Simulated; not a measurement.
# ScAg(100) (Pm-3m bulk, slab 10 Å thick): simulated STM, part 2 of 2

Aim: relax ScAg(100) (Pm-3m bulk, slab 10 Å thick), then simulate its STM images at several biases.

DFT PBEsol, scalar-relativistic, plane waves, PAW. The steps go on from the part before.

## Step 3: Densities by energy window

The windows are in eV from the zero of bias; a denser mesh resolves them.

input.yaml reads:

```yaml
crystal:
  lattice:
    - [3.412, 0.0, 0.0]
    - [0.0, 3.412, 0.0]
    - [0.0, 0.0, 28.2360000818]
  atoms:
    - { symbol: Ag, position: [0.0, 0.0, 0.3187420305] }
    - { symbol: Sc, position: [0.5, 0.5, 0.3791613504] }
    - { symbol: Ag, position: [0.0, 0.0, 0.4395806802] }
    - { symbol: Sc, position: [0.5, 0.5, 0.498190783] }
    - { symbol: Ag, position: [0.0, 0.0, 0.55554333] }
    - { symbol: Sc, position: [0.5, 0.5, 0.6182261993] }
    - { symbol: Ag, position: [0.0, 0.0, 0.6739351331] }
basis:
  ecutwfc: 420.0
  fft_grid_basis: typed
kpoints:
  mp_grid: { grid: [15, 15, 1] }
hamiltonian:
  xc: pbesol
  pseudopotentials: { kind: paw }
scf:
  occupations: { method: gaussian, width: 0.1 }
output:
  forces: true
  eigenvalues: true
  band_densities:
    - { e_range: [-2.0, -1.0] }
    - { e_range: [-1.0, -0.5] }
    - { e_range: [-0.5, -0.25] }
    - { e_range: [-0.25, 0.0] }
    - { e_range: [0.0, 0.25] }
    - { e_range: [0.25, 0.5] }
    - { e_range: [0.5, 1.0] }
    - { e_range: [1.0, 1.5] }
  band_residual_tolerance: 1.0e-05
  write_potential: true
  elf: true
  write_density: true
  volumetric_format: npy
efield:
  axis: 3
  dipole_correction: true
  ramp_width: 0.04
checkpoint:
  read: start.run
  write: ck
  compress: false
  write_wavefunctions: false
  write_every: 100000
```

Run with:

```console
$ dft run input.yaml --threads 1 --pin off --max-ram 2211MiB --backend cpu --events-out ev --progress --plain --runs-dir out
```

The log of the run:

```text
Warning: RAYON_NUM_THREADS=1 ignored (pool sized by the plan → 1); use --threads N
Engine: dft, aarch64-unknown-linux-gnu
Pseudopotentials: kind: paw
Pseudopotential: Ag, paw, valence charge 19, recommended cutoff 420 eV (normal), Ag.paw
Pseudopotential: Sc, paw, valence charge 11, recommended cutoff 420 eV (normal), Sc.paw
Functional definition: PBEsol
  exchange = pbesol_x
  correlation = pbesol_c
Crystal: 7 atoms, lattice volume = 328.716 Å³
Basis set: ecut = 420 eV, 6435 PW (Γ), exchange–correlation on 48×48×384 points (8 copies of the dense FFT grid, shifted against one another)
Bands: 66, of which v1, the nominal top of the filled ones, is band 55 counted from 1 (54 counted from 0)
Symmetry: 8 space group operations
Space group: P4mm (ITA 99), of the structure as read, at distance tolerance 6.9e-5 Å
k-points: 36 of 225
Non-local potential: Ag, projectors of the file, l = 0: 3, l = 1: 2, l = 2: 2, l = 3: 1
Non-local potential: Sc, projectors of the file, l = 0: 3, l = 1: 2, l = 2: 3, l = 3: 1
PAW form: soft (Blöchl's): semilocal exchange-correlation on the pseudo side does not see the compensation charge
PAW frozen core: Ag, regenerated for the run's functional, and the local potential with it (the file was generated under x = pbe(κ = 0.804, μ = 0.2195149727645171), c = pbe(β = 0.06672455060314922))
PAW frozen core: Sc, regenerated for the run's functional, and the local potential with it (the file was generated under x = pbe(κ = 0.804, μ = 0.2195149727645171), c = pbe(β = 0.06672455060314922))
PAW one-centre angular grid: Ag, 590 points (default); XC on 64 Gauss nodes
PAW one-centre angular grid: Sc, 590 points (default); XC on 64 Gauss nodes
Initial density: read from a saved state, or passed on in memory by an earlier SCF of this step, an earlier step, the calling program or the single point that the run made first
Stability of the state it starts from, as read at its close in the unpolarized treatment: not read negative (Ritz values of 1 − χ₀K, real part plus size of imaginary part, from 1.3 to 1.5, by its mixing steps under the symmetry group of the SCF that read it)
Initial wavefunctions: pseudopotential atomic-orbital guess
Functional: x = pbesol(κ = 0.804, μ = 0.12345679012345678), c = pbesol(β = 0.046)
iter 1 solved again at ethr=2.80e-5 eV; its pass at ethr=3.10e-3 eV (dr2=3.05e-2 eV) is discarded
SCF iter   1: F=—  HF=-36423.175649 eV  |F-HF|=—  |Δ(HF+E_count)|=         —  Δρ=9.22e-4  dr2=4.19e-2  ethr=2.80e-5  p=-0.005 e·Å  D=-2.58e-3 V/Å  ΔV_dip=0.07 eV  dr2_dipole=1.25e-2  V_vac-E_F(+/−)=4.29/4.22 eV  ⟨swp⟩=2.4  Hψ=12922  notcnv=0
efield: sawtooth ramp at fractional position 0.9800 (handed on by an earlier solve), width 0.0400; the density the first Hamiltonian is built on has a dipole p = -0.005 e·Å; the dipole correction subtracts the counter field D = -2.58e-3 V/Å, which shifts the + side's vacuum level by +0.07 eV against the − side's; the planar-averaged density in the ramp window peaks in size at 4.4e-7 e/Å³
eigensolver tolerance schedule calibrated: the retry pair's looser diagonalisation under-reported the residual by θ = 0.27 (0.13/decade); ethr = c·dr2/N_el runs at the constant in force after the calibration composes with the one it found (an armed cap, an earlier calibration), c = 5.7e-2
preconditioner: auto → LDOS  [metal: Δε(μ)=0.010 eV  Ē_g=5.533 eV  σ=0.100 eV  W_gap=0.06  n_scr=64 (ndim 8)  ℏωp=14.9 eV  f_vac=0.536  D(μ)=6.99/eV (n_scr^D=44)  β→1.0]
SCF iter   2: F=—  HF=-36423.174176 eV  |F-HF|=—  |Δ(HF+E_count)|=   1.47e-3  Δρ=3.29e-4  dr2=5.29e-4  ethr=2.19e-5  p=-0.006 e·Å  D=-3.17e-3 V/Å  ΔV_dip=0.09 eV  dr2_dipole=4.69e-5  V_vac-E_F(+/−)=4.27/4.18 eV  ⟨swp⟩=1.9  Hψ=2412  notcnv=0
SCF iter   3: F=—  HF=-36423.174251 eV  |F-HF|=—  |Δ(HF+E_count)|=   7.50e-5  Δρ=2.21e-4  dr2=1.60e-4  ethr=2.77e-7  p=-0.006 e·Å  D=-3.13e-3 V/Å  ΔV_dip=0.09 eV  dr2_dipole=1.53e-7  V_vac-E_F(+/−)=4.27/4.18 eV  ⟨swp⟩=2.3  Hψ=4485  notcnv=0
SCF iter   4: F=—  HF=-36423.174469 eV  |F-HF|=—  |Δ(HF+E_count)|=   2.18e-4  Δρ=1.16e-4  dr2=5.31e-5  ethr=8.39e-8  p=-0.006 e·Å  D=-3.14e-3 V/Å  ΔV_dip=0.09 eV  dr2_dipole=1.26e-8  V_vac-E_F(+/−)=4.27/4.18 eV  ⟨swp⟩=2.1  Hψ=4347  notcnv=0
SCF iter   5: F=—  HF=-36423.174407 eV  |F-HF|=—  |Δ(HF+E_count)|=   6.28e-5  Δρ=2.88e-5  dr2=5.94e-6  ethr=2.78e-8  p=-0.006 e·Å  D=-3.11e-3 V/Å  ΔV_dip=0.09 eV  dr2_dipole=5.48e-8  V_vac-E_F(+/−)=4.27/4.18 eV  ⟨swp⟩=2.0  Hψ=4191  notcnv=0
SCF iter   6: F=—  HF=-36423.174406 eV  |F-HF|=—  |Δ(HF+E_count)|=   4.69e-7  Δρ=1.35e-5  dr2=1.44e-6  ethr=3.11e-9  p=-0.006 e·Å  D=-3.10e-3 V/Å  ΔV_dip=0.09 eV  dr2_dipole=4.01e-10  V_vac-E_F(+/−)=4.27/4.18 eV  ⟨swp⟩=2.0  Hψ=3654  notcnv=0
SCF iter   7: F=-36423.174406 eV  HF=-36423.174406 eV  |F-HF|=5.51e-8  |Δ(HF+E_count)|=   1.25e-7  Δρ=4.07e-6  dr2=9.38e-8  ethr=5.24e-11  p=-0.006 e·Å  D=-3.09e-3 V/Å  ΔV_dip=0.09 eV  dr2_dipole=7.42e-10  V_vac-E_F(+/−)=4.26/4.18 eV  ⟨swp⟩=14.2  Hψ=19673  notcnv=0
SCF 1 converged in 7 iterations: F = -36423.174406 eV  dr2 = 9.38e-8
NSCF: frozen V_eff on 36 k-points
efield: sawtooth ramp at fractional position 0.9800 (kept from the solve that this one continues, or follows in the run), width 0.0400; the density the first Hamiltonian is built on has a dipole p = -0.006 e·Å; the dipole correction subtracts the counter field D = -3.09e-3 V/Å, which shifts the + side's vacuum level by +0.09 eV against the − side's; the planar-averaged density in the ramp window peaks in size at 4.3e-7 e/Å³
WARN: The output density's exchange-correlation potential varies sharply where the density is thin. Do not read a vacuum level from v_tot or v_xc, or from such a field of the output density. On a cell that repeats whose density bears no net charge and no dipole along the vacuum's axis use v_es (v_loc + v_h of the components); under efield.dipole_correction with no amplitude use v_es + v_field, which holds any external_charges[].barrier, or the levels of the report's work_function block, which leave it out; under a non-zero efield.amplitude the vacuum is tilted and has no level; on a cell that repeats and bears such a dipole with no correction it is tilted too, and efield.dipole_correction with no amplitude gives each side of its ramp a level where efield: is served; in a cell that repeats whose density bears a net charge (total_charge, or a fill off its count) it is curved and has none; of a slab under crystal.periodic whose density bears no net charge use v_es, which has a level on each side, short of where the two are joined; of another it falls or rises all the way out and has none; of a slab beside external_charges read slab_vacuum_level instead, which it has where they leave it neutral. The grid or the basis barely resolves most such structure, and the values can differ between equally converged runs; as a rule a tighter scf.convergence.dr2_threshold does not remove it. Where the density itself ripples (under the LDA too) a higher basis.ecutwfc lessens it. The files hold the spikes' plane waves up to the density's cutoff. Files: v_tot_of_output_density and the like, and their columns of v_z.tsv (output.write_potential); v_xc_of_output_density and the like, and their columns of v_comp_z.tsv (output.write_potential_components). Measured: with its Gaussian average of σ = 0.25 Å subtracted twice, the exchange-correlation potential is over 0.1 eV at 1 of the grid points where the equally averaged density (valence and model cores) is under 1e-3 e/Å³, and 0.176 eV at the most among them, at an averaged density of 7.1e-9 e/Å³. The input density's (outcome.potential() and, of a run that writes arrays, v_tot and v_xc) is over 0.1 eV, so measured, at 6 points of its own thin density, 0.112 eV at the most. See output.write_potential in the manual, Limitations
SCF converged after 7 iterations
Free energy (F): -36423.174406 eV
Harris-Foulkes:  -36423.174406 eV  (|F-HF|=5.51e-8)
Internal energy: -36423.139962 eV  (E = F + TS)
E sigma→0 (E₀):  -36423.157184 eV
Entropy (-TS):   -0.034445 eV (-4.921 meV/atom)
Fermi energy:    3.411463 eV
Dipole field:    D = -0.003059 V/Å  (p = -0.005557 e·Å, saw-weighted, corrected)
Work function:   Φ+ = 4.2641 eV   Φ− = 4.1777 eV
Levels:          The Fermi level and band energies are counted from a zero that moves with the ramp; work functions are not
--- Per-component energies (eV) ---
  E_band       = -2747.476781
  E_kinetic    = 2888.133602
  E_local      = -155506.646159  (includes V_loc(G=0)·N_el)
  E_nonlocal   = 573.332100
  E_hartree    = 76303.141398
  E_xc         = -1044.214440
  E_vxc        = -1322.235347  (∫ρ·V_xc dr)
  E_paw        = -18129.327172  (= ΣΔE_a)
  E_vpaw       = -1986.278769  (= ΣTr[D̂ρ^β])
  E_aug_tail   = 0.001202  (compensation charges beyond the density's cutoff)
  E_efield     = 0.000008  (sawtooth field / dipole correction)
  E_vefield    = -0.024204  (∫n·V_field dr)
  E_ewald      = 58490.761467
  E_core_change = 1.678031  (= ΣΔE_core)
  E_smearing   = -0.034445  (= −TS)
  E_closure    = 0.000000  (closes the sum)
  Σ components = -36423.174406   (vs F -36423.174406, Δ=0.00e0)
--- Forces (eV/Å), atoms counted from 1 ---
  atom   1  Ag    -0.00000000     0.00000000     0.31341229
  atom   2  Sc     0.00000000     0.00000000    -0.35383889
  atom   3  Ag     0.00000000     0.00000000     0.10286706
  atom   4  Sc    -0.00000000     0.00000000     0.00206105
  atom   5  Ag     0.00000000     0.00000000     0.01612922
  atom   6  Sc     0.00000000     0.00000000    -0.06588038
  atom   7  Ag     0.00000000     0.00000000    -0.01477536
  max |Σ_I F_I| component: 2.50e-5 eV/Å
--- Band table (eV; the first three rows and the last of 36) ---
  k-point 0: bands = ["-89.2001", "-89.1687", "-88.8139", "-88.6682", "-52.6709", "-52.6680", "-52.6680", "-52.6393", "-52.6366", "-52.6366", "-52.3160", "-52.3160", "-52.2803", "-52.1674", "-52.1674", "-52.1488", "-46.6266", "-46.5695", "-46.4066", "-25.3296", "-25.2722", "-25.2703", "-25.2703", "-25.2192", "-25.2192", "-25.1321", "-25.0414", "-25.0414", "-3.3355", "-2.5844", "-2.3430", "-2.3115", "-2.1470", "-1.9628", "-1.8478", "-1.7842", "-1.6706", "-1.6245", "-1.5523", "-1.5523", "-1.3918", "-1.3918", "-1.3522", "-1.2639", "-1.0736", "-1.0455", "-1.0455", "-0.9532", "-0.9171", "-0.9171", "-0.7654", "0.8457", "1.9512", "3.2412", "3.4796", "3.6039", "3.7742", "3.8677", "4.5979", "4.5979", "5.0728", "5.0728", "5.7370", "5.7370", "5.7787", "5.8388"]
  k-point 1: bands = ["-89.2001", "-89.1687", "-88.8139", "-88.6682", "-52.6709", "-52.6685", "-52.6680", "-52.6392", "-52.6371", "-52.6365", "-52.3164", "-52.3159", "-52.2803", "-52.1679", "-52.1674", "-52.1488", "-46.6261", "-46.5690", "-46.4060", "-25.3288", "-25.2765", "-25.2715", "-25.2698", "-25.2255", "-25.2187", "-25.1315", "-25.0477", "-25.0409", "-3.2700", "-2.5344", "-2.3214", "-2.2913", "-2.1284", "-1.9429", "-1.8346", "-1.7753", "-1.6590", "-1.6326", "-1.5612", "-1.5609", "-1.3963", "-1.3928", "-1.3637", "-1.2829", "-1.0673", "-1.0450", "-0.9863", "-0.9685", "-0.9170", "-0.9163", "-0.7805", "0.8594", "2.0078", "3.2697", "3.5219", "3.6291", "3.7722", "3.8714", "4.5679", "4.6421", "4.9844", "5.0842", "5.6280", "5.6673", "5.7589", "5.8657"]
  k-point 2: bands = ["-89.2000", "-89.1686", "-88.8138", "-88.6681", "-52.6707", "-52.6698", "-52.6679", "-52.6391", "-52.6384", "-52.6364", "-52.3178", "-52.3158", "-52.2802", "-52.1692", "-52.1673", "-52.1486", "-46.6246", "-46.5675", "-46.4046", "-25.3265", "-25.2940", "-25.2693", "-25.2683", "-25.2431", "-25.2173", "-25.1298", "-25.0655", "-25.0394", "-3.0801", "-2.4072", "-2.2779", "-2.2123", "-2.0757", "-1.8850", "-1.8518", "-1.8124", "-1.6456", "-1.5859", "-1.5841", "-1.4569", "-1.4185", "-1.3927", "-1.3808", "-1.3296", "-1.1021", "-1.0446", "-1.0101", "-0.9805", "-0.9146", "-0.8222", "-0.7405", "0.9021", "2.1737", "3.3554", "3.6300", "3.6960", "3.7627", "3.8701", "4.4808", "4.7639", "4.7821", "5.1117", "5.3646", "5.5479", "5.6355", "5.8826"]
  k-point 35: bands = ["-89.1993", "-89.1679", "-88.8131", "-88.6674", "-52.6777", "-52.6776", "-52.6688", "-52.6462", "-52.6462", "-52.6374", "-52.3255", "-52.3255", "-52.2785", "-52.1769", "-52.1769", "-52.1471", "-46.6043", "-46.5472", "-46.3841", "-25.3931", "-25.3930", "-25.3433", "-25.3432", "-25.2990", "-25.2422", "-25.1670", "-25.1669", "-25.1053", "-2.4060", "-2.1766", "-2.0740", "-2.0423", "-2.0342", "-1.8285", "-1.8283", "-1.7558", "-1.6113", "-1.4899", "-1.4444", "-1.4430", "-1.3326", "-1.3325", "-0.8994", "-0.8509", "-0.8162", "-0.6700", "-0.5650", "-0.4177", "1.4716", "1.6594", "1.9301", "2.2507", "2.2852", "2.7348", "2.7670", "3.8532", "3.9468", "3.9996", "4.1460", "4.5241", "5.1978", "6.1453", "6.2317", "6.4034", "6.4121", "6.5687"]
--- Band densities, each state counted as filled ---
  window                                       electrons  max residual (eV)  cut levels
  e_range: [-2, -1]                             3.031111             2.2e-9           0
  e_range: [-1, -0.5]                           1.315556             2.6e-9           0
  e_range: [-0.5, -0.25]                        0.746667             3.3e-9           0
  e_range: [-0.25, 0]                           1.431111             4.4e-9           0
  e_range: [0, 0.25]                            2.435556             4.3e-6           0
  e_range: [0.25, 0.5]                          3.502222             3.2e-6           0
  e_range: [0.5, 1]                             3.093333             3.4e-6           0
  e_range: [1, 1.5]                             4.248889             3.4e-6           0
```

Run time: 5.6 min. Hardware: 1 thread of Arm Neoverse N1, shared host; peak memory 0.95 GiB.

From the log: work function 4.26 eV (top face), 4.18 eV (bottom face); dipole along +c -0.006 e·Å per cell.

band_densities.tsv:

```
# window	n_electrons	max_residual_ev	n_cut_levels
# fermi_ev = 3.411463
# range_zeros_ev = 3.411463
# range_zeros_ev: from where a range's energies are measured, in spin up and in spin down where the run solves two channels
e_range_-2_-1	3.031111	2.206e-9	0
e_range_-1_-0.5	1.315556	2.557e-9	0
e_range_-0.5_-0.25	0.746667	3.332e-9	0
e_range_-0.25_0	1.431111	4.357e-9	0
e_range_0_0.25	2.435556	4.334e-6	0
e_range_0.25_0.5	3.502222	3.204e-6	0
e_range_0.5_1	3.093333	3.367e-6	0
e_range_1_1.5	4.248889	3.392e-6	0
```

## Step 4: STM images

The STM signal is simulated in the Tersoff–Hamann approximation, with heights counted from the topmost nucleus.

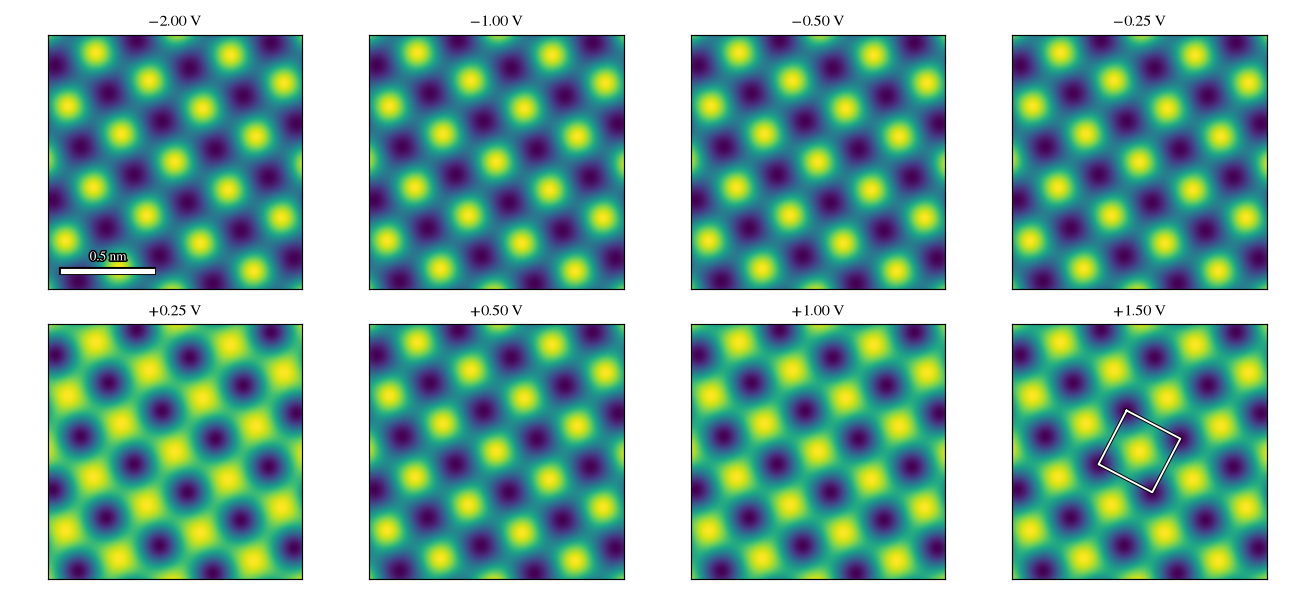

Constant-height images of ScAg(100) (Pm-3m bulk, slab 10 Å thick) at 8 sample biases, each on its own colour scale; the last shows the surface cell.

**How do the images change with bias?**

| bias | height (Å) | bright/dark | brightest over |
| --- | --- | --- | --- |
| −2.00 V | 3.5 | 1.4 | top Ag atoms |
| −1.00 V | 3.5 | 1.3 | top Ag atoms |
| −0.50 V | 3.5 | 1.2 | top Ag atoms |
| −0.25 V | 3.5 | 1.3 | top Ag atoms |
| +0.25 V | 3.5 | 1.1 | top Ag atoms |
| +0.50 V | 3.5 | 1.1 | top Ag atoms |
| +1.00 V | 3.5 | 1.2 | top Ag atoms |
| +1.50 V | 3.5 | 1.1 | top Ag atoms |

The slab has states at the Fermi level, though not all of them need reach the top face. Its work function (top face) is 4.26 eV.

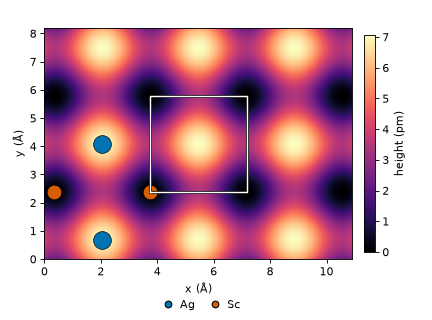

Constant-current image at a set point of 1.4 × 10⁻⁵ e/Å³, bias −0.25 V (filled states); exposed atoms are drawn over one corner and one cell is outlined.

The brightest spots lie over the top Ag atoms; the darkest points are over the Sc atoms about 1.6 Å below the slab's top atoms. The corrugation is 7 pm at a mean tip height of 4.0 Å. So weak a contrast depends on the k-mesh and on the tip.

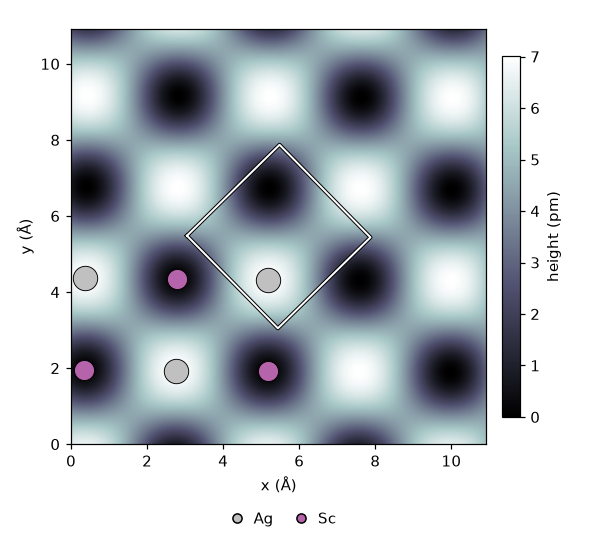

Constant-current image at a set point of 1.2 × 10⁻⁴ e/Å³, bias +0.25 V (empty states); exposed atoms are drawn over one corner and one cell is outlined.

The brightest spots lie over the top Ag atoms; the darkest points are over the Sc atoms about 1.6 Å below the slab's top atoms. The corrugation is 7 pm at a mean tip height of 3.0 Å. So weak a contrast depends on the k-mesh and on the tip.

## Step 5: More from the same densities

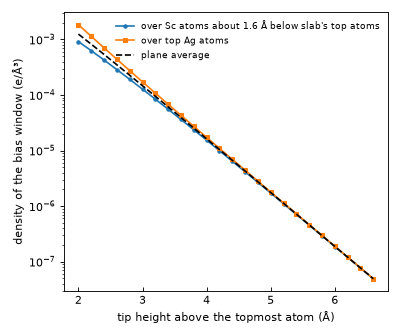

Approach curves over ScAg(100) (Pm-3m bulk, slab 10 Å thick) at a sample bias of −0.50 V.

**How fast does the current decay, and what apparent barrier height does that imply?**

Near 4 Å the plane average falls as exp(−2.22 z/Å), a factor of 9.2 per ångström, which gives an apparent barrier of 4.7 eV (0.952 eV Å² times the slope squared). The vacuum level lies 4.26 eV above zero bias.

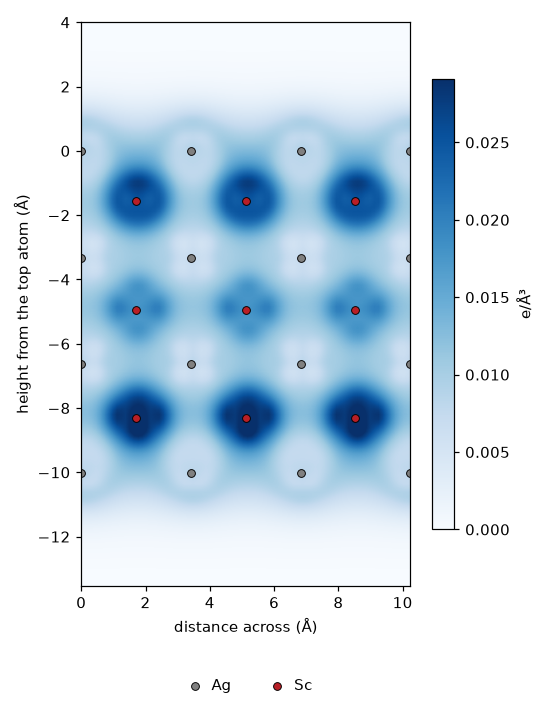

Density of all states between 0.00 and +0.25 eV from the Fermi level in ScAg(100) (Pm-3m bulk, slab 10 Å thick): side view, averaged along the second cell vector.

The density is that of the smooth PAW orbitals, smoothed near the nuclei.

**Where in the slab do these states sit?**

The window holds 2.4 states per cell. Shares by plane, top to bottom: Ag 11 %, Sc 21 %, Ag 9 %, Sc 15 %, Ag 10 %, Sc 23 %, Ag 11 %. The states spread through the slab.

## Step 6: What came out

The summary covers parts 1 to 2.

| quantity | value |
| --- | --- |
| work function, top face | 4.26 eV |
| gap of the slab on its mesh | none (metal) |
| corrugation at −0.25 V, tip 4.0 Å up | 7 pm |
| corrugation at +0.25 V, tip 3.0 Å up | 7 pm |

In words: At −0.25 V the brightest spots lie over the top Ag atoms; the darkest points are over the Sc atoms about 1.6 Å below the slab's top atoms. At +0.25 V the brightest spots lie over the top Ag atoms; the darkest points are over the Sc atoms about 1.6 Å below the slab's top atoms. The model has an s-wave tip and no tip-sample forces.
